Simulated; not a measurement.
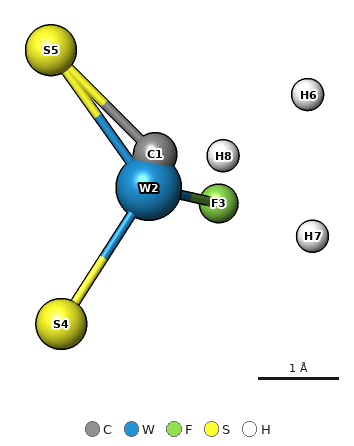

*The structure (ball-and-stick view, seen at a tilt; atoms are numbered from 1 in the order of the input). Sticks mark near contacts.*

# Run report: CH3FS2W, single-point calculation

CH3FS2W, computed with RKS wB97X/def2-TZVPP.

Some settings of this run were made unusual or wrong on purpose. The geometry comes from this level: PBE0-D4/def2-TZVP. Figures and captions count atoms from 1; the log counts them from 0 in places.

## Input
```yaml
crystal:
  periodic: [false, false, false]
  atoms:
    - {symbol: C, position_ang: [0.837483, 0.380893, -0.197148]}
    - {symbol: W, position_ang: [0.837483, 0.080893, -0.497148]}
    - {symbol: F, position_ang: [2.215851, -0.881538, 0.273467]}
    - {symbol: S, position_ang: [0.293799, -0.591763, -2.427181]}
    - {symbol: S, position_ang: [1.157561, 2.171368, -0.520956]}
    - {symbol: H, position_ang: [-0.702739, 0.202946, 1.651528]}
    - {symbol: H, position_ang: [-1.156250, -1.222289, 0.659047]}
    - {symbol: H, position_ang: [-1.744849, 0.397998, 0.224718]}
basis:
  gaussian: {orbitals: def2-TZVPP}
hamiltonian: {xc: {name: wB97X}}
output: {forces: true}
```

Run on 4 threads of Arm Neoverse V2, 23 GiB of memory available, shared host.

Launch command:
```bash
dft run in.yaml --threads 4 --pin off --events-out ev --progress --plain --max-ram 10444MiB
```

## Output
```
Functional definition: wB97X
  name "wB97X"
  cite "Chai & Head-Gordon, J. Chem. Phys. 128, 084106 (2008) doi:10.1063/1.2834918"
  cite "Becke, J. Chem. Phys. 107, 8554 (1997) doi:10.1063/1.475007"
  parameter omega = 0.3/bohr
  parameter cx = 0.157706
  parameter cx1 = 0.726479
  parameter cx2 = 1.04760
  parameter cx3 = -5.70635
  parameter cx4 = 13.2794
  parameter css1 = -4.33879
  parameter css2 = 18.2308
  parameter css3 = -31.7430
  parameter css4 = 17.2901
  parameter cos1 = 2.37031
  parameter cos2 = -11.3995
  parameter cos3 = 6.58405
  parameter cos4 = -3.78132
  # The coefficients of nought are those of the uniform gas.
  exchange = spin_sum(e_x_unif_sr(omega)*poly(b97_u_x, 1 - cx, cx1, cx2, cx3, cx4)) + cx*exact_x_sr(omega)
      + exact_x_lr(omega)
  correlation = spin_sum(e_c_pw_same_spin*poly(b97_u_same, 1, css1, css2, css3, css4))
      + integral(e_c_pw_opposite_spin*poly(b97_u_opposite, 1, cos1, cos2, cos3, cos4))
1435 factors; their error is unknown
287 factors; integrals over basis functions are off by at most 2.1e-5 eV
mean field evaluation 1: about -26178.2077 eV, gradient 1.8e2 eV
mean field evaluation 2: about -25827.5888 eV, gradient 3.5e2 eV
mean field evaluation 4: about -26234.6266 eV, gradient 4.2e1 eV
mean field evaluation 8: about -26238.4358 eV, gradient 2.3e0 eV
mean field evaluation 16: about -26238.6670 eV, gradient 9.5e-1 eV
mean field evaluation 32: about -26239.2418 eV, gradient 1.5e0 eV
mean field -26239.45138633 eV, -964.2820527087 hartree, gradient 3.3e-5 eV, S^2 0.000000; 4 other end points of the search recorded, 0 dependent functions left out
the calculation of the forces begins
reference -26239.45135264 eV, -964.2820514706 hartree; 32, 32 occupied and 212, 212 virtual orbitals, 1435 factors
Total energy: -26239.45135264 eV, -964.2820514706 hartree
Atom 0 at     0.837483     0.380893    -0.197148 Å, force    -4.494262  4431.931398  4457.891313 eV/Å
Atom 1 at     0.837483     0.080893    -0.497148 Å, force     0.261204 -4436.355954 -4450.205227 eV/Å
Atom 2 at     2.215851    -0.881538     0.273467 Å, force     1.856138    -1.093557     1.988624 eV/Å
Atom 3 at     0.293799    -0.591763    -2.427181 Å, force    -1.898919    -1.795815    -5.159485 eV/Å
Atom 4 at     1.157561     2.171368    -0.520956 Å, force     1.346441     7.078327    -3.329268 eV/Å
Atom 5 at    -0.702739     0.202946     1.651528 Å, force     0.803757    -2.646735    -0.837725 eV/Å
Atom 6 at    -1.156250    -1.222289     0.659047 Å, force     0.835102     3.412044     1.136721 eV/Å
Atom 7 at    -1.744849     0.397998     0.224718 Å, force     1.290540    -0.529708    -1.484952 eV/Å
Dipole moment:    -0.557401    -0.240956     0.465821 e Å
```

## What the run reported

| quantity | value |
| --- | --- |
| outcome | converged |
| total energy | −26239.4514 eV |
| SCF solution under orbital rotations | stable |
| largest force (length of the vector) | 6286.082 eV/Å |
| dipole moment | 3.68 D |
| wall time | 61 s (CPU time 4 min) |
| peak memory | 1.2 GiB |

## What went wrong

This input holds a deliberate fault: two atoms are placed far too close. The run converged all the same; its numbers are those of the faulty input and shouldn't be used.
